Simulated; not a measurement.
**CrB: geometry relaxation (part 1 of 2)**

- system: CrB (4 atoms in the cell)
- method: DFT PBE, scalar-relativistic, plane waves, PAW, spin-polarised

The structure derives from an entry of the Crystallography Open Database.

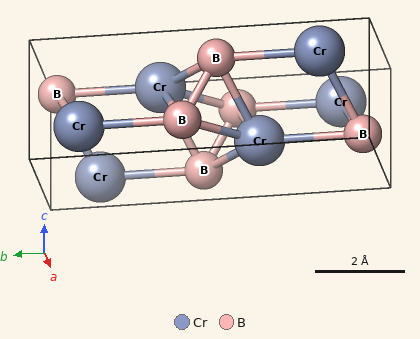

*The starting structure (ball-and-stick view of the cell 2 times as large as that of the calculation, set on its symmetry axes, seen at an oblique angle). An atom can appear more than once, as a periodic image.*

Near neighbours in the periodic cell (some may lie outside the picture): Cr has 7 B at 2.13 to 2.37 Å; B has 2 B at 1.66 Å and 7 Cr at 2.13 to 2.37 Å.

Results in brief

- outcome: converged
- space group (tolerance 0.01 Å): Cmcm (63)
- electrons treated: 34
- free energy: −7069.4241 eV
- Fermi energy: 17.874 eV
- gap on the k-point mesh: none (metallic)
- net moment of the cell: 0.00 μB
- integrated absolute moment: 0.00 μB
- pressure: −5.04 GPa
- final volume: 33.98 Å³
- largest force (length of the vector) at the end: 0.003 eV/Å
- final cell: a = 4.205 Å, b = 4.205 Å, c = 2.931 Å, α = 90.00°, β = 90.00°, γ = 139.02°
- hardware: 4 threads of Arm Neoverse V1, 24 GiB of memory available, shared host
- wall time: 43 s (CPU time 2.8 min)
- peak memory: 0.64 GiB

Remarks

The program warns: some starting moments were not kept. The cell is under a tension of 5.0 GPa at this level, so it is not at its equilibrium volume.

The input
```yaml
crystal:
  lattice:
    - [1.4800004065, -3.9050010725, 0.0]
    - [1.4800004065, 3.9050010725, 0.0]
    - [0.0, 0.0, 2.9400008075]
  atoms:
    - { symbol: Cr, position: [0.854, 0.146, 0.75], spin: 0.05 }
    - { symbol: Cr, position: [0.146, 0.854, 0.25], spin: 0.05 }
    - { symbol: B, position: [0.55, 0.45, 0.75] }
    - { symbol: B, position: [0.45, 0.55, 0.25] }
basis:
  ecutwfc: 420
  ecutrho_ratio: 4
kpoints:
  mp_grid: { grid: [12, 12, 12] }
hamiltonian:
  xc: pbe
scf:
  occupations: { method: gaussian, width: 0.05 }
  lower_state_search: "off"
output:
  forces: true
  stress: true
  eigenvalues: true
  populations: true
magnetization:
  spin_polarized: true
relax:
  f_tol: 0.02
  max_steps: 40
  cell: { stress_tol: 0.2, fix: [volume] }
checkpoint:
  read: start.run
  write: ck
  compress: false
  write_wavefunctions: false
  write_every: 100000
```

Launch command:
```bash
dft run input.yaml --threads 4 --pin off --max-ram 9216MiB --backend cpu --events-out ev --progress --plain --runs-dir out
```

What the program printed
```
Warning: checkpoint.read: spin seed differs: saved 85cbaeeaabf2…, current 0d2f6392dab1…; the loaded state replaces the seed-built initial guess (but the starting_ns of a DFT+U solve that opens without the state's occupation matrices), so the run may converge into the producing seed's basin, or, where the symmetry group that follows from this deck's starting moments and starting_ns does not hold the saved magnetisation, lose that magnetisation at its first build. Where atoms have moved since the state was saved, this difference can also decide whether moments are moved with them. A self-consistent run of this deck without the state starts from its starting moments and, under a DFT+U term, its starting_ns
Engine: dft, aarch64-unknown-linux-gnu
Pseudopotentials: kind: paw
Pseudopotential: Cr, paw, valence charge 14, recommended cutoff 420 eV (normal), Cr.paw
Pseudopotential: B, paw, valence charge 3, recommended cutoff 420 eV (normal), B.paw
Functional definition: PBE
  parameter kappa = 0.804
  parameter beta = 0.06672455060314922
  exchange = pbe_x(kappa = kappa, mu = beta*pi^2/3)
  correlation = pbe_c(beta = beta)
Crystal: 4 atoms, lattice volume = 33.983 Å³
Basis set: ecut = 420 eV, 633 PW (Γ), exchange–correlation on 60×60×40 points (8 copies of the dense FFT grid, shifted against one another)
Bands: 22, of which v1, the nominal top of the filled ones, is band 17 counted from 1 (16 counted from 0)
Symmetry: 8 space group operations
Space group: Cmcm (ITA 63), of the structure as read, at distance tolerance 3.2e-5 Å
Magnetic group: BNS 63.457 (UNI 555), of the structure as read, at distance tolerance 3.2e-5 Å
k-points: 301 of 1728
Non-local potential: Cr, projectors of the file, l = 0: 3, l = 1: 2, l = 2: 3, l = 3: 1
Non-local potential: B, projectors of the file, l = 0: 2, l = 1: 2, l = 2: 1
PAW form: soft (Blöchl's): semilocal exchange-correlation on the pseudo side does not see the compensation charge
PAW one-centre angular grid: Cr, 590 points (default); XC on 64 Gauss nodes
PAW one-centre angular grid: B, 110 points (default); XC on 64 Gauss nodes
Initial density: read from a saved state, or passed on in memory by an earlier SCF of this step, an earlier step, the calling program or the single point that the run made first
Stability of the state it starts from, as read at its close in the collinear treatment: not read negative (Ritz values of 1 − χ₀K, real part plus size of imaginary part, from 0.43 to 0.53, by its mixing steps under the symmetry group of the SCF that read it); its run was given moments
Starting moments: Σ|m| = 0.1 μB on 2 of 4 sites; this step starts from the density that it was given
Initial wavefunctions: pseudopotential atomic-orbital guess
Functional: x = pbe(κ = 0.804, μ = 0.2195149727645171), c = pbe(β = 0.06672455060314922)
iter 1 solved again at ethr=1.92e-8 eV; its pass at ethr=3.10e-3 eV (dr2=6.54e-6 eV) is discarded
SCF iter   1: F=—  HF=-7069.176979 eV  |F-HF|=—  |Δ(HF+E_count)|=         —  Δρ=7.55e-8 (↑7.55e-8 ↓6.69e-8)  dr2=6.78e-12  dr2_m=1.21e-13  M=-0.000 μB ∫|m|=0.000 μB  β_m=0.30  ethr=1.92e-8  ⟨swp⟩=3.0  Hψ=85556  notcnv=0
eigensolver tolerance schedule: the retry pair's looser diagonalisation over-reported the residual by 964817.06 of it (diagonalisation noise at an unbounded share of the residual, at the tolerance the schedule requests for it); recorded, not acted on — ethr = c·dr2/N_el stays at c = 1.0e-1
preconditioner: auto → Kerker (q_TF=auto, 2.729 Å⁻¹)  [metal: Δε(μ)=0.002 eV  Ē_g=5.851 eV  σ=0.050 eV  W_gap=0.03  n_scr=12 (ndim 8)  ℏωp=27.0 eV  f_vac=0.000  D(μ)=3.16/eV (n_scr^D=38)]
spin=Collinear: Kerker preconditioning applied to the charge; magnetization (m = ρ↑ − ρ↓) channel mixes plain (no charge-response kernel on spin).
SCF iter   2: F=-7069.176979 eV  HF=-7069.176979 eV  |F-HF|=5.46e-12  |Δ(HF+E_count)|=   3.80e-9  Δρ=8.81e-8 (↑5.91e-8 ↓8.81e-8)  dr2=7.95e-12  dr2_m=1.04e-13  M=-0.000 μB ∫|m|=0.000 μB  ethr=1.00e-12  ⟨swp⟩=4.0  Hψ=39309  notcnv=0
WARN: the starting moments were not kept: the SCF closed with an absolute magnetisation of 1.5e-6 μB, where they sum to 0.1 μB in size (2 sites). That is at most 0.1 of that sum. Measured as dr2_m measures the in/out step, that magnetisation stands 1.2e-12 eV from none, at or under the dr2_threshold of 1.0e-7 eV: it is no larger than a step whose dr2_m would equal this threshold. The system may hold no moment; this SCF shows only that its start led to no more than that. This SCF took its magnetisation from a saved state (the deck's checkpoint.read, a session's seed or a resume), or from the single point or search that the run made first, and not from the starting moments. Where the run's atoms have moved since that state, how it is taken is a key of its own (checkpoint.density_extrapolation: follow_atoms, where typed, takes the whole of its magnetisation to them with its atoms, but for some exceptions; the density_extrapolation keyword of a session's seed is the same key). To be rid of a resumed run's state, run its deck in a fresh run directory. To be rid of the state of a single point that the run made first, give starting moments in the input or, where a deck that gives them still makes one, type scf.lower_state_search: off. To try another start, run it without that state.
SCF 1 converged in 2 iterations: F = -7069.176979 eV  dr2 = 7.95e-12
  greatest PAW one-centre occupation: 1.000 electrons in one spin orbital (limit 2), on the Cr atom at site 1 (counted from 0), in its partial waves of l = 0
relax step   1: F+E_penalty+E_count = -7069.17697866 eV  Δ(F+E_penalty+E_count) = +0.000e0 eV  max|allowed force component| = 2.184e0 eV/Å  Δτ_max = 0.0000 Å  P = -0.417 GPa  Ω = 33.983 Å³  fix = [volume]  reactions: volume -0.417 GPa  (2 SCF iters, dr2 threshold 1.00e-7 eV, accepted)
Initial density: handed on by an earlier stage of this run
Initial wavefunctions: those handed on with the density
iter 1 solved again at ethr=7.76e-5 eV; its pass at ethr=3.10e-3 eV (dr2=2.64e-2 eV) is discarded
SCF iter   1: F=—  HF=-7069.317094 eV  |F-HF|=—  |Δ(HF+E_count)|=         —  Δρ=3.36e-3 (↑3.36e-3 ↓3.35e-3)  dr2=2.62e-2  dr2_m=2.60e-7  M=-0.000 μB ∫|m|=0.000 μB  β_m=0.30  ethr=7.76e-5  ⟨swp⟩=1.0  Hψ=67328  notcnv=0
preconditioner: auto → Kerker (q_TF=auto, 2.729 Å⁻¹)  [metal: Δε(μ)=0.004 eV  Ē_g=5.837 eV  σ=0.050 eV  W_gap=0.04  n_scr=12 (ndim 8)  ℏωp=27.0 eV  f_vac=0.000  D(μ)=3.39/eV (n_scr^D=38)]
spin=Collinear: Kerker preconditioning applied to the charge; magnetization (m = ρ↑ − ρ↓) channel mixes plain (no charge-response kernel on spin).
SCF iter   2: F=—  HF=-7069.313702 eV  |F-HF|=—  |Δ(HF+E_count)|=   3.39e-3  Δρ=2.41e-3 (↑2.41e-3 ↓2.41e-3)  dr2=1.32e-2  dr2_m=1.38e-7  M=-0.000 μB ∫|m|=0.000 μB  β_m=0.61  ethr=7.70e-5  ⟨swp⟩=1.0  Hψ=13244  notcnv=0
SCF iter   3: F=—  HF=-7069.309930 eV  |F-HF|=—  |Δ(HF+E_count)|=   3.77e-3  Δρ=1.05e-3 (↑1.05e-3 ↓1.05e-3)  dr2=2.10e-3  dr2_m=3.80e-9  M=-0.000 μB ∫|m|=0.000 μB  β_m=0.55  ethr=3.89e-5  ⟨swp⟩=2.0  Hψ=21566  notcnv=0
SCF iter   4: F=—  HF=-7069.309378 eV  |F-HF|=—  |Δ(HF+E_count)|=   5.52e-4  Δρ=1.99e-4 (↑1.99e-4 ↓1.99e-4)  dr2=6.09e-5  dr2_m=6.30e-10  M=-0.000 μB ∫|m|=0.000 μB  β_m=0.74  ethr=6.17e-6  ⟨swp⟩=2.0  Hψ=18308  notcnv=0
SCF iter   5: F=—  HF=-7069.309359 eV  |F-HF|=—  |Δ(HF+E_count)|=   1.94e-5  Δρ=4.41e-5 (↑4.41e-5 ↓4.38e-5)  dr2=2.33e-6  dr2_m=3.63e-11  M=-0.000 μB ∫|m|=0.000 μB  β_m=0.87  ethr=1.79e-7  ⟨swp⟩=2.0  Hψ=18520  notcnv=0
SCF iter   6: F=—  HF=-7069.309359 eV  |F-HF|=—  |Δ(HF+E_count)|=   1.92e-7  Δρ=1.93e-5 (↑1.93e-5 ↓1.89e-5)  dr2=5.23e-7  dr2_m=1.92e-11  M=-0.000 μB ∫|m|=0.000 μB  β_m=0.93  ethr=1.18e-9  ⟨swp⟩=4.9  Hψ=48894  notcnv=0
SCF iter   7: F=-7069.309358 eV  HF=-7069.309358 eV  |F-HF|=1.30e-8  |Δ(HF+E_count)|=   1.12e-7  Δρ=4.23e-6 (↑3.92e-6 ↓4.23e-6)  dr2=1.90e-8  dr2_m=1.14e-11  M=-0.000 μB ∫|m|=0.000 μB  ethr=1.18e-9  ⟨swp⟩=4.5  Hψ=47012  notcnv=0
the starting moments were not kept: the SCF closed with an absolute magnetisation of 2.3e-5 μB, where they sum to 0.1 μB in size (2 sites). That is at most 0.1 of that sum. Measured as dr2_m measures the in/out step, that magnetisation stands 2.8e-10 eV from none, at or under the dr2_threshold of 4.0e-7 eV: it is no larger than a step whose dr2_m would equal this threshold.
SCF 2 converged in 7 iterations: F = -7069.309358 eV  dr2 = 1.90e-8
relax step   2: F+E_penalty+E_count = -7069.30935840 eV  Δ(F+E_penalty+E_count) = -1.324e-1 eV  max|allowed force component| = 1.478e0 eV/Å  Δτ_max = 0.0335 Å  P = -2.424 GPa  Ω = 33.983 Å³  energy of the carried Pulay correction = -2.193e-17 eV  fix = [volume]  reactions: volume -2.424 GPa  (7 SCF iters, dr2 threshold 4.00e-7 eV, accepted)
iter 1 solved again at ethr=4.47e-4 eV; its pass at ethr=3.10e-3 eV (dr2=1.52e-1 eV) is discarded
SCF iter   1: F=—  HF=-7069.461990 eV  |F-HF|=—  |Δ(HF+E_count)|=         —  Δρ=7.97e-3 (↑7.97e-3 ↓7.97e-3)  dr2=1.51e-1  dr2_m=1.20e-6  M=0.000 μB ∫|m|=0.000 μB  β_m=0.30  ethr=4.47e-4  ⟨swp⟩=1.0  Hψ=69151  notcnv=0
preconditioner: auto → Kerker (q_TF=auto, 2.729 Å⁻¹)  [metal: Δε(μ)=0.002 eV  Ē_g=5.795 eV  σ=0.050 eV  W_gap=0.03  n_scr=12 (ndim 8)  ℏωp=27.0 eV  f_vac=0.000  D(μ)=3.21/eV (n_scr^D=38)]
spin=Collinear: Kerker preconditioning applied to the charge; magnetization (m = ρ↑ − ρ↓) channel mixes plain (no charge-response kernel on spin).
SCF iter   2: F=—  HF=-7069.442038 eV  |F-HF|=—  |Δ(HF+E_count)|=   2.00e-2  Δρ=5.79e-3 (↑5.79e-3 ↓5.79e-3)  dr2=7.84e-2  dr2_m=6.16e-7  M=0.000 μB ∫|m|=0.000 μB  β_m=0.62  ethr=4.45e-4  ⟨swp⟩=2.0  Hψ=14854  notcnv=0
SCF iter   3: F=—  HF=-7069.418948 eV  |F-HF|=—  |Δ(HF+E_count)|=   2.31e-2  Δρ=2.77e-3 (↑2.77e-3 ↓2.77e-3)  dr2=1.43e-2  dr2_m=9.66e-9  M=0.000 μB ∫|m|=0.000 μB  β_m=0.55  ethr=2.31e-4  ⟨swp⟩=2.0  Hψ=21550  notcnv=0
SCF iter   4: F=—  HF=-7069.415263 eV  |F-HF|=—  |Δ(HF+E_count)|=   3.68e-3  Δρ=4.76e-4 (↑4.76e-4 ↓4.76e-4)  dr2=3.39e-4  dr2_m=5.71e-9  M=0.000 μB ∫|m|=0.000 μB  β_m=0.71  ethr=4.22e-5  ⟨swp⟩=2.1  Hψ=21749  notcnv=0  defer=62
SCF iter   5: F=—  HF=-7069.415179 eV  |F-HF|=—  |Δ(HF+E_count)|=   8.44e-5  Δρ=1.18e-4 (↑1.17e-4 ↓1.18e-4)  dr2=1.65e-5  dr2_m=1.91e-10  M=0.000 μB ∫|m|=0.000 μB  β_m=0.82  ethr=9.98e-7  ⟨swp⟩=2.2  Hψ=20288  notcnv=0  defer=62
SCF iter   6: F=—  HF=-7069.415177 eV  |F-HF|=—  |Δ(HF+E_count)|=   1.82e-6  Δρ=5.20e-5 (↑5.15e-5 ↓5.20e-5)  dr2=3.78e-6  dr2_m=3.30e-11  M=0.000 μB ∫|m|=0.000 μB  β_m=0.91  ethr=4.87e-8  ⟨swp⟩=2.2  Hψ=17436  notcnv=0  defer=62
SCF iter   7: F=-7069.415176 eV  HF=-7069.415176 eV  |F-HF|=5.98e-8  |Δ(HF+E_count)|=   7.83e-7  Δρ=9.50e-6 (↑9.50e-6 ↓9.18e-6)  dr2=9.60e-8  dr2_m=1.56e-11  M=0.000 μB ∫|m|=0.000 μB  ethr=1.18e-9  ⟨swp⟩=3.0  Hψ=45172  notcnv=0
the search or the solves at the SCF's close seem to have found levels that the self-consistency loop had missed (the run counts 2). By its estimate they hold under 1e-12 electrons; where the run keeps them, the occupations were computed again with them
the starting moments were not kept: the SCF closed with an absolute magnetisation of 1.8e-5 μB, where they sum to 0.1 μB in size (2 sites). That is at most 0.1 of that sum. Measured as dr2_m measures the in/out step, that magnetisation stands 1.7e-10 eV from none, at or under the dr2_threshold of 4.0e-7 eV: it is no larger than a step whose dr2_m would equal this threshold.
SCF 3 converged in 7 iterations: F = -7069.415176 eV  dr2 = 9.60e-8
relax step   3: F+E_penalty+E_count = -7069.41517620 eV  Δ(F+E_penalty+E_count) = -1.058e-1 eV  max|allowed force component| = 3.396e-1 eV/Å  Δτ_max = 0.0823 Å  P = -5.210 GPa  Ω = 33.983 Å³  energy of the carried Pulay correction = +1.462e-17 eV  fix = [volume]  reactions: volume -5.210 GPa  (7 SCF iters, dr2 threshold 4.00e-7 eV, accepted)
Basis set: ecut = 420 eV, 641 PW (Γ), exchange–correlation on 60×60×40 points (8 copies of the dense FFT grid, shifted against one another)
iter 1 solved again at ethr=8.31e-6 eV; its pass at ethr=3.10e-3 eV (dr2=2.82e-3 eV) is discarded
SCF iter   1: F=—  HF=-7069.424085 eV  |F-HF|=—  |Δ(HF+E_count)|=         —  Δρ=1.99e-3 (↑1.99e-3 ↓1.84e-3)  dr2=2.86e-3  dr2_m=5.48e-6  M=-0.000 μB ∫|m|=0.000 μB  β_m=0.30  ethr=8.31e-6  ⟨swp⟩=1.1  Hψ=67214  notcnv=0
preconditioner: auto → Kerker (q_TF=auto, 2.729 Å⁻¹)  [metal: Δε(μ)=0.000 eV  Ē_g=5.866 eV  σ=0.050 eV  W_gap=0.00  n_scr=12 (ndim 8)  ℏωp=27.0 eV  f_vac=0.000  D(μ)=3.12/eV (n_scr^D=38)]
spin=Collinear: Kerker preconditioning applied to the charge; magnetization (m = ρ↑ − ρ↓) channel mixes plain (no charge-response kernel on spin).
SCF iter   2: F=—  HF=-7069.423522 eV  |F-HF|=—  |Δ(HF+E_count)|=   5.63e-4  Δρ=1.40e-3 (↑1.40e-3 ↓1.30e-3)  dr2=1.57e-3  dr2_m=2.77e-6  M=-0.000 μB ∫|m|=0.000 μB  β_m=0.63  ethr=8.31e-6  ⟨swp⟩=1.0  Hψ=13244  notcnv=0
SCF iter   3: F=—  HF=-7069.423035 eV  |F-HF|=—  |Δ(HF+E_count)|=   4.87e-4  Δρ=2.32e-4 (↑2.32e-4 ↓2.31e-4)  dr2=1.01e-4  dr2_m=1.16e-8  M=-0.000 μB ∫|m|=0.000 μB  β_m=0.79  ethr=4.61e-6  ⟨swp⟩=2.2  Hψ=23394  notcnv=0
SCF iter   4: F=—  HF=-7069.423017 eV  |F-HF|=—  |Δ(HF+E_count)|=   1.79e-5  Δρ=1.22e-4 (↑1.22e-4 ↓1.20e-4)  dr2=1.79e-5  dr2_m=3.16e-9  M=-0.000 μB ∫|m|=0.000 μB  β_m=0.67  ethr=2.97e-7  ⟨swp⟩=2.0  Hψ=18306  notcnv=0
SCF iter   5: F=—  HF=-7069.423013 eV  |F-HF|=—  |Δ(HF+E_count)|=   4.02e-6  Δρ=4.19e-5 (↑4.19e-5 ↓4.12e-5)  dr2=2.34e-6  dr2_m=2.24e-9  M=-0.000 μB ∫|m|=0.000 μB  β_m=0.70  ethr=5.28e-8  ⟨swp⟩=2.8  Hψ=21802  notcnv=0
iter 6 did not close the SCF: its close was put off for a magnetic moment that had not settled (scf_convergence_deferred on its scf_iter line)
SCF iter   6: F=-7069.423012 eV  HF=-7069.423012 eV  |F-HF|=1.70e-7  |Δ(HF+E_count)|=   4.08e-7  Δρ=1.23e-5 (↑1.17e-5 ↓1.23e-5)  dr2=2.29e-7  dr2_m=1.92e-10  M=-0.000 μB ∫|m|=0.000 μB  β_m=0.85  ethr=1.18e-9  ⟨swp⟩=4.9  Hψ=49321  notcnv=0
SCF iter   7: F=-7069.423012 eV  HF=-7069.423012 eV  |F-HF|=1.87e-9  |Δ(HF+E_count)|=   3.82e-8  Δρ=1.80e-6 (↑1.54e-6 ↓1.80e-6)  dr2=3.46e-9  dr2_m=6.34e-11  M=-0.000 μB ∫|m|=0.000 μB  ethr=6.74e-10  ⟨swp⟩=2.0  Hψ=40023  notcnv=0
the starting moments were not kept: the SCF closed with an absolute magnetisation of 4.0e-5 μB, where they sum to 0.1 μB in size (2 sites). That is at most 0.1 of that sum. Measured as dr2_m measures the in/out step, that magnetisation stands 8.1e-10 eV from none, at or under the dr2_threshold of 4.0e-7 eV: it is no larger than a step whose dr2_m would equal this threshold.
SCF 4 converged in 7 iterations: F = -7069.423012 eV  dr2 = 3.46e-9
relax step   4: F+E_penalty+E_count = -7069.42301238 eV  Δ(F+E_penalty+E_count) = -7.836e-3 eV  max|allowed force component| = 5.417e-2 eV/Å  Δτ_max = 0.0142 Å  P = -5.055 GPa  Ω = 33.983 Å³  fix = [volume]  reactions: volume -5.055 GPa  (7 SCF iters, dr2 threshold 4.00e-7 eV, accepted)
iter 1 solved again at ethr=1.07e-6 eV; its pass at ethr=3.10e-3 eV (dr2=3.64e-4 eV) is discarded
```
